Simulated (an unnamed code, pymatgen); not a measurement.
# The cell of OsSb₂ by six functionals, against the measured one

OsSb₂, orthorhombic, space group Pnnm (No. 58); a = 5.938 Å, b = 6.696 Å and c = 3.204 Å, as measured (doi:10.1021/ic501733z). The cell and the atoms were relaxed at zero pressure with six functionals in the unnamed code.

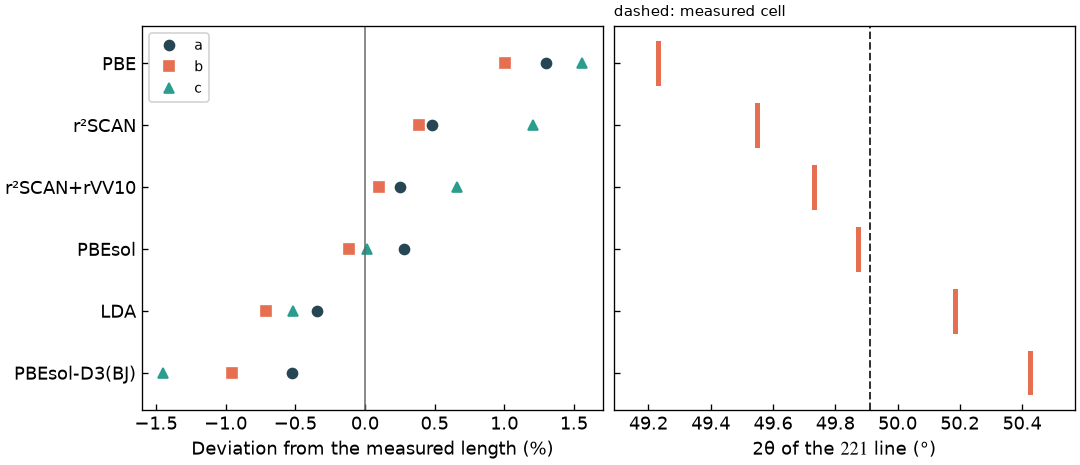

PBEsol comes closest to the measured volume (+0.2 %); PBEsol-D3(BJ) gives the smallest cell (−2.9 %) and PBE the largest (+3.9 %). LDA, PBEsol and PBE follow in their usual order: LDA binds most strongly, PBE least. The dispersion correction in PBEsol-D3(BJ) makes the cell's volume 3.1 % smaller than with PBEsol alone, most of all along c. In a powder pattern that matters: with Cu Kα₁ radiation (1.5406 Å) the (221) line stands at 49.91° for the measured cell and between 49.23° and 50.43° for the computed ones. The computed cells leave out thermal expansion and zero-point motion, which usually make a real cell slightly larger; it was measured at 298 K.

```
   functional  a (Å)  b (Å)  c (Å)  volume (%)
     measured  5.938  6.696  3.204            
PBEsol-D3(BJ)  5.907  6.632  3.158        −2.9
          LDA  5.918  6.649  3.188        −1.6
       PBEsol  5.955  6.688  3.205        +0.2
 r²SCAN+rVV10  5.953  6.703  3.226        +1.0
       r²SCAN  5.967  6.722  3.243        +2.1
          PBE  6.015  6.763  3.254        +3.9
```

Wall times of the underlying runs (Sb2Os), all on 4 threads of Intel Xeon Platinum 8488C (Sapphire Rapids), shared host:

| program | run | level | atoms | k-mesh | cutoff | wall time |
| --- | --- | --- | --- | --- | --- | --- |
| pymatgen | X-ray powder pattern | – | – | – | – | 1.5 s |
| unnamed code | cell relaxation | PBEsol | 6 | 6×5×10 | 420 eV | 38 s |
| unnamed code | cell relaxation | PBE | 6 | 6×5×10 | 420 eV | 30 s |
| unnamed code | cell relaxation | LDA | 6 | 6×5×10 | 420 eV | 29 s |
| unnamed code | cell relaxation | r2SCAN | 6 | 6×5×10 | 500 eV | 46 s |
| unnamed code | cell relaxation | r2SCAN+rVV10 | 6 | 6×5×10 | 500 eV | 58 s |
| unnamed code | cell relaxation | PBEsol-D3(BJ) | 6 | 6×5×10 | 420 eV | 24 s |
